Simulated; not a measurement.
# Charge states of Cl_i in Li₂CdCl₄

A Cl interstitial, placed in a void with 4 neighbours (Cl_i) in Li₂CdCl₄ (Imma), in a supercell of 56 atoms. The total energies were computed with PBEsol. Formation energies are given with chemical potentials of the pure elements. For Cl this is the Cl-rich limit, where the defect costs the least; other conditions shift all charge states alike. Each straight piece belongs to one charge state, whose charge is the slope; dots mark the transition levels.

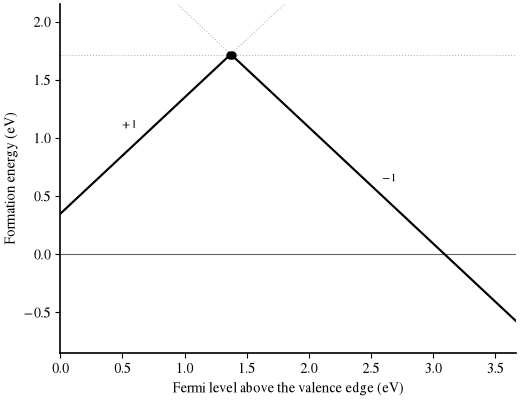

As the Fermi level rises through the gap, the lowest state goes +1 → 0 → −1. The transition levels are ε(+1/0) = 1.36 eV and ε(0/−1) = 1.38 eV above the valence edge. The range of 0 is narrower than the shift that the finite-size corrections give these levels, so it is uncertain. The formation energy is negative above about 3.1 eV; the crystal would take up the defect until the Fermi level leaves that range.

| charge state | formation energy at the valence edge (eV) | at the conduction edge (eV) |
| --- | --- | --- |
| +1 | 0.35 | 4.01 |
| 0 | 1.71 | 1.71 |
| −1 | 3.09 | −0.57 |

Charge states from +1 to −1 were run. Only this site was run; in some charge states another one may be lower. Charged states carry corrections for the periodic images and the potential's zero, of up to 0.39 eV. PBEsol gives a gap of 3.66 eV, probably less than the measured one, and it can misplace deep levels by an eV or more. The host's structure is taken as given; whether Li₂CdCl₄ has it at room conditions isn't tested.

Wall times in the study that this comes from, which may hold more runs than are used here, all on 4 threads of Arm Neoverse V2, shared host:

| run | level | formula | atoms | charge | k-mesh | cutoff | runs | wall time |
| --- | --- | --- | --- | --- | --- | --- | --- | --- |
| relaxation of atoms | PBEsol | Li16Cd8Cl33 | 57 | -1 | 1×1×1 | 420 eV | 1 | 94 s |
| relaxation of atoms | PBEsol, spin-polarised | Li16Cd8Cl33 | 57 | 0 | 1×1×1 | 420 eV | 1 | 5.7 min |
| relaxation of atoms | PBEsol | Li16Cd8Cl33 | 57 | +1 | 1×1×1 | 420 eV | 1 | 2.5 min |
| relaxation of atoms | PBEsol | Li2CdCl4 | 56 | 0 | 1×1×1 | 420 eV | 1 | 19 s |
| SCF and bands | PBEsol | Li2CdCl4 | 14 | 0 | 5×5×5 | 420 eV | 2 | 19 s each |
| SCF, from a saved state | PBEsol | Li16Cd8Cl33 | 57 | -1 | 2×2×2 | 420 eV | 1 | 88 s |
| SCF, from a saved state | PBEsol, spin-polarised | Li16Cd8Cl33 | 57 | 0 | 2×2×2 | 420 eV | 2 | 2.8 to 2.9 min each |
| SCF and fields at the nuclei, from a saved state | PBEsol, spin-polarised | Li16Cd8Cl33 | 57 | 0 | 2×2×2 | 420 eV | 1 | 3.2 min |
| SCF, from a saved state | PBEsol | Li16Cd8Cl33 | 57 | +1 | 2×2×2 | 420 eV | 1 | 83 s |
| SCF | PBEsol | Li2CdCl4 | 56 | 0 | 2×2×2 | 420 eV | 1 | 60 s |
| place-levels (post-processing) | PBEsol | Li16Cd8Cl33 | 57 | 0 | – | – | 1 | 0.29 s |

Each time is that of one step. Some steps read the files of earlier runs, which need not all be listed here.
